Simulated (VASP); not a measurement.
# Neighbours in NdSbTe, shell by shell

NdSbTe, tetragonal, space group P4/nmm (No. 129), with a = 4.339 Å and c = 9.491 Å. This is the relaxed structure, by r²SCAN+U with rVV10 dispersion in VASP.

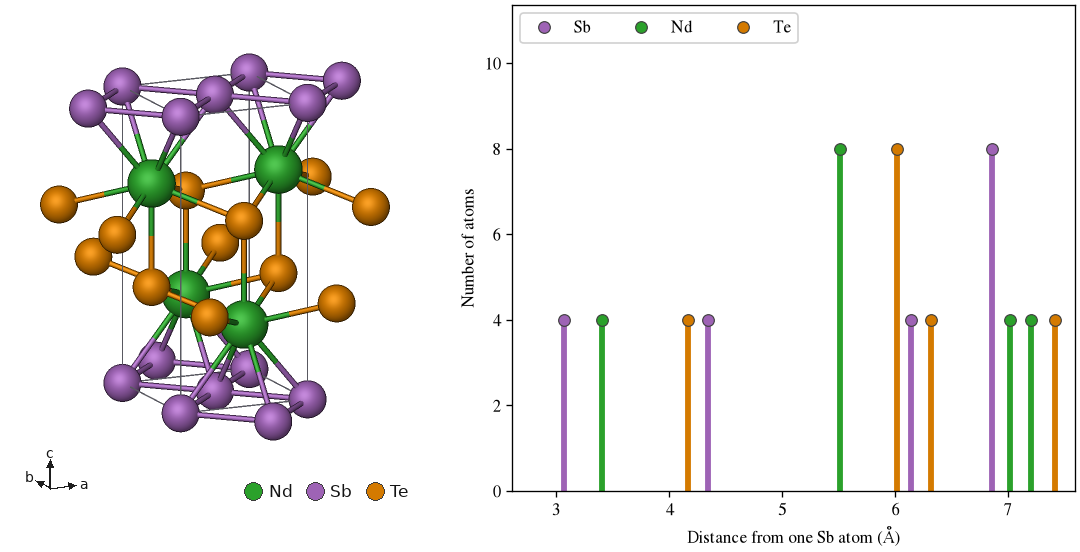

Counting outward from one Sb, the atoms come in shells: 4 Sb at 3.07 Å, 4 Nd at 3.40 Å, 4 Te at 4.17 Å and 4 Sb at 4.34 Å. A pair distribution function has its peaks at these distances, each broadened by the atoms' motion. The nearest atoms are Sb themselves.

```
distance (Å)  element  atoms
       3.068       Sb      4
       3.402       Nd      4
       4.165       Te      4
       4.339       Sb      4
       5.513       Nd      8
       6.014       Te      8
       6.136       Sb      4
       6.319       Te      4
       6.860       Sb      8
       7.016       Nd      4
       7.205       Nd      4
       7.416       Te      4
```

Run time: 60 min on 8 MPI ranks of Intel Xeon 6975P-C (Granite Rapids), shared host (VASP, cell relaxation, r2SCAN+U+rVV10, spin-polarised, NdSbTe, 6 atoms, k-mesh 5×5×3, cutoff 440 eV).
